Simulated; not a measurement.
# Energy of Cr along an even scaling of the cell

System: Cr (2 atoms in the cell).
Method: Kohn-Sham DFT of a periodic cell, PBE, all-electron LAPW, scalar-relativistic, spin-polarised.

The 7 runs differ only in the geometry, by an even scaling of the cell at fixed fractional positions. The structure derives from a Materials Project entry.

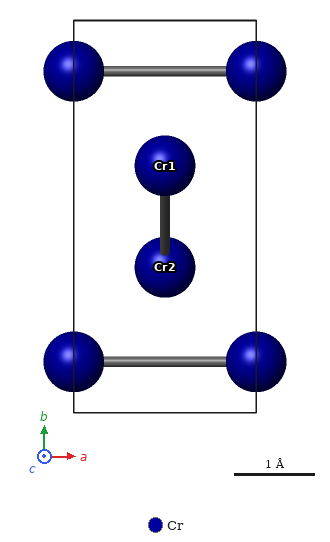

Figure 1. The structure of run 4 (ball-and-stick view of the cell 2 times as large as that of the calculation, set on its symmetry axes, along the c axis; atoms are numbered from 1 in the order of the input).

## Input of run 4
```yaml
crystal:
  lattice:
    - [1.147050505, -2.46702512, 0.0]
    - [1.147050505, 2.46702512, 0.0]
    - [0.0, 0.0, 4.06431074]
  atoms:
    - { symbol: Cr, position: [0.87053258, 0.12946742, 0.75], spin: 3.0 }
    - { symbol: Cr, position: [0.12946742, 0.87053258, 0.25], spin: 3.0 }
kpoints:
  mp_grid: { grid: [13, 13, 7] }
scf:
  occupations: { method: fermi_dirac, width: 0.05 }
hamiltonian:
  xc: pbe
  pseudopotentials: { kind: all_electron, lapw: { basis_error: 0.0005 } }
magnetization:
  spin_polarized: true
output:
  forces: true
  stress: true
  eigenvalues: true
```

Command:
```bash
dft run input.yaml --threads 2 --pin off --max-ram 6144MiB --backend cpu --events-out ev --progress --plain --runs-dir out
```

Run 6 differs from it as follows:
```diff
-    - [1.147050505, -2.46702512, 0.0]
-    - [1.147050505, 2.46702512, 0.0]
-    - [0.0, 0.0, 4.06431074]
+    - [1.1621450058, -2.4994896998, 0.0]
+    - [1.1621450058, 2.4994896998, 0.0]
+    - [0.0, 0.0, 4.1177946463]
```

## Results, with one run withheld

| run | volume per atom (Å³) | free energy per atom, from the lowest run given (meV) | pressure (GPa) |
| --- | --- | --- | --- |
| 1 | 10.811 | 77.87 | 26.35 |
| 2 | 11.041 | 45.10 | 19.42 |
| 3 | 11.271 | 21.80 | 13.16 |
| 4 | 11.501 | 7.04 | 7.50 |
| 5 | 11.731 | 0.00 | 2.39 |
| 6 | 11.961 | ? | ? |
| 7 | 12.191 | 6.20 | −6.41 |

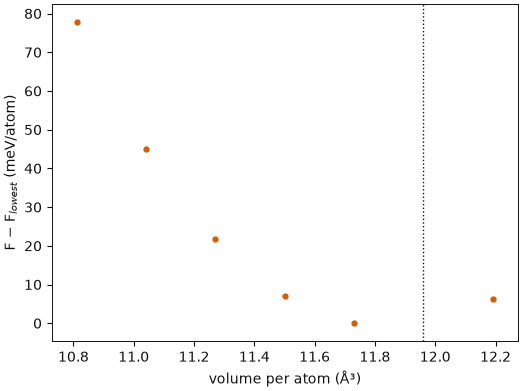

Figure 2. Free energy per atom of the runs given; the dotted line marks run 6.

Estimate the energy of run 6 from the others.

A cubic polynomial in V^(−2/3) (the Birch–Murnaghan form), fitted to the 6 runs given, misses them by under 0.01 meV per atom. With x = V^(−2/3) − 0.19731 Å⁻², it reads F = 11.926 + 5238.7 x + 5.3785e+05 x² + 2.3367e+05 x³ (meV per atom). At run 6 it gives −0.06 meV per atom, and the run itself gives −0.06. The slope of the fit gives a pressure −dF/dV of −2.23 GPa there, and the run prints −2.23 GPa. The fit has its minimum at 11.847 Å³ per atom, where V d²F/dV² gives 238 GPa. Cell shape and fractional positions are held, so this is the stiffness under even scaling; the relaxed bulk modulus wasn't computed.

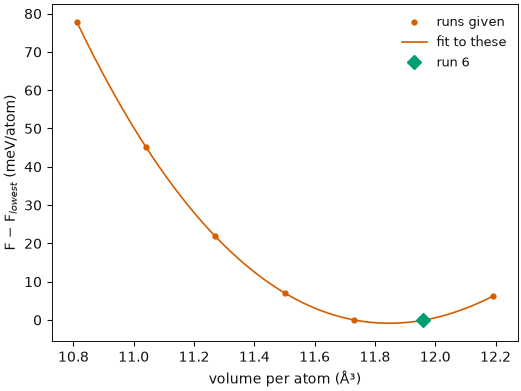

Figure 3. The fit and the withheld run.

## Output, shortened to warnings, some set-up lines, iterations and results (run 6)
```
WARN: the starting moments were not kept: the SCF closed with an absolute magnetisation of 6.6e-7 μB, where they sum to 6 μB in size (2 sites). That is at most 0.1 of that sum. Measured as dr2_m measures the in/out step, that magnetisation stands 3.7e-14 eV from none, at or under the dr2_threshold of 1.0e-7 eV: it is no larger than a step whose dr2_m would equal this threshold. The system may …
Basis set: ecut = 374.27049504641224 eV, 401 PW (Γ), FFT grids on a1+a2, a2, a3, exchange–correlation at level 2
Symmetry: 8 space group operations
k-points: 196 of 1183
Initial density: superposition of atomic densities (chi_scale 0.1, normalization cell)
[...]
SCF iter   1: F=—  HF=-57190.512735 eV  |F-HF|=—  |Δ(HF+E_count)|=         —  Δρ=1.42e-1 (↑1.42e-1 ↓1.03e-1)  dr2=9.34e-1  dr2_m=3.00e0  M=1.239 μB ∫|m|=1.240 μB  β_m=0.30  …
SCF iter   2: F=—  HF=-57190.423755 eV  |F-HF|=—  |Δ(HF+E_count)|=   8.90e-2  Δρ=9.59e-2 (↑9.59e-2 ↓7.60e-2)  dr2=2.72e-1  dr2_m=1.54e0  M=1.129 μB ∫|m|=1.130 μB  β_m=0.58  …
SCF iter   3: F=—  HF=-57191.128429 eV  |F-HF|=—  |Δ(HF+E_count)|=   7.05e-1  Δρ=4.07e-2 (↑4.07e-2 ↓2.33e-2)  dr2=2.83e-1  dr2_m=1.49e-1  M=0.446 μB ∫|m|=0.448 μB  β_m=0.54  …
SCF iter   4: F=—  HF=-57190.930609 eV  |F-HF|=—  |Δ(HF+E_count)|=   1.98e-1  Δρ=6.84e-3 (↑6.84e-3 ↓4.62e-3)  dr2=5.85e-3  dr2_m=6.00e-3  M=0.176 μB ∫|m|=0.187 μB  β_m=0.77  …
SCF iter   5: F=—  HF=-57190.932768 eV  |F-HF|=—  |Δ(HF+E_count)|=         —  Δρ=1.20e-3 (↑9.56e-4 ↓1.20e-3)  dr2=5.37e-5  dr2_m=2.06e-4  M=0.048 μB ∫|m|=0.061 μB  β_m=0.89  …
SCF iter   6: F=—  HF=-57190.934983 eV  |F-HF|=—  |Δ(HF+E_count)|=   2.21e-3  Δρ=4.64e-4 (↑2.64e-4 ↓4.64e-4)  dr2=1.49e-5  dr2_m=2.63e-5  M=0.014 μB ∫|m|=0.018 μB  β_m=0.94  …
SCF iter   7: F=—  HF=-57190.935110 eV  |F-HF|=—  |Δ(HF+E_count)|=   1.28e-4  Δρ=1.21e-4 (↑1.21e-4 ↓7.64e-5)  dr2=2.13e-6  dr2_m=1.81e-6  M=0.004 μB ∫|m|=0.004 μB  β_m=0.91  …
SCF iter   8: F=—  HF=-57190.935113 eV  |F-HF|=—  |Δ(HF+E_count)|=   2.70e-6  Δρ=3.50e-5 (↑3.44e-5 ↓3.50e-5)  dr2=8.53e-8  dr2_m=2.46e-7  M=0.001 μB ∫|m|=0.002 μB  β_m=0.96  …
SCF iter   9: F=—  HF=-57190.935114 eV  |F-HF|=—  |Δ(HF+E_count)|=   6.05e-7  Δρ=5.80e-6 (↑5.66e-6 ↓5.80e-6)  dr2=2.38e-8  dr2_m=2.64e-9  M=0.000 μB ∫|m|=0.000 μB  β_m=0.88  …
SCF iter  10: F=—  HF=-57190.935114 eV  |F-HF|=—  |Δ(HF+E_count)|=   8.72e-9  Δρ=2.67e-6 (↑2.67e-6 ↓2.58e-6)  dr2=7.04e-10  dr2_m=1.35e-9  M=-0.000 μB ∫|m|=0.000 μB  β_m=0.93 …
SCF iter  11: F=—  HF=-57190.935114 eV  |F-HF|=—  |Δ(HF+E_count)|=   2.39e-9  Δρ=7.99e-7 (↑7.99e-7 ↓5.85e-7)  dr2=2.40e-11  dr2_m=9.97e-11  M=-0.000 μB ∫|m|=0.000 μB  …
SCF iter  12: F=—  HF=-57190.935114 eV  |F-HF|=—  |Δ(HF+E_count)|=  5.60e-10  Δρ=1.58e-7 (↑1.40e-7 ↓1.58e-7)  dr2=2.33e-12  dr2_m=4.27e-12  M=-0.000 μB ∫|m|=0.000 μB  …
SCF iter  13: F=-57190.935114 eV  HF=-57190.935114 eV  |F-HF|=1.46e-11  |Δ(HF+E_count)|=  1.96e-10  Δρ=2.81e-8 (↑2.81e-8 ↓2.25e-8)  dr2=2.52e-13  dr2_m=6.30e-14  M=-0.000 μB …
SCF 1 converged in 13 iterations: F = -57190.935114 eV  dr2 = 2.52e-13
WARN: the starting moments were not kept: the SCF closed with an absolute magnetisation of 6.6e-7 μB, where they sum to 6 μB in size (2 sites). That is at most 0.1 of that sum. Measured as dr2_m measures the in/out step, that magnetisation stands 3.7e-14 eV from none, at or under the dr2_threshold …
the search or the solves at the SCF's close seem to have found levels that the self-consistency loop had missed (the run counts 2). By its estimate they hold under 1e-12 electrons; where the run keeps them, the occupations were computed again with them
SCF converged after 13 iterations
Magnetization: -0.0000 μB (14.0000 up, 14.0000 down)
Absolute magnetization: 0.0000 μB (∫|ρ↑−ρ↓|)
Spin contamination: 0.0000 ħ² per cell (⟨S²⟩ above its minimum at these occupations)
Per-site moments (μB) at R_I (Å): [(-1.5981951406729422e-7, 1.1621449884826864), (-1.5981951406729422e-7, 1.1621449884826864)]
Free energy (F): -57190.935114 eV
Harris-Foulkes:  -57190.935114 eV  (|F-HF|=1.46e-11)
Internal energy: -57190.910830 eV  (E = F + TS)
E sigma→0 (E₀):  -57190.922972 eV
Entropy (-TS):   -0.024284 eV (-12.142 meV/atom)
Fermi energy:    19.149846 eV
--- Per-component energies (eV) ---
  E_band       = -292.681745
  E_kinetic    = 57855.944971
  E_xc         = -2655.783922
[...]
```

Warnings of the run: some starting moments were not kept.

Time and hardware: 7 timed runs behind this (PBE single point; inputs of 2 atoms) took 19 to 23 s of wall time each (median 22 s), on 2 threads of AMD EPYC 9R45 (Zen 5). The hosts were shared, so the times are rough. The program was a development build.
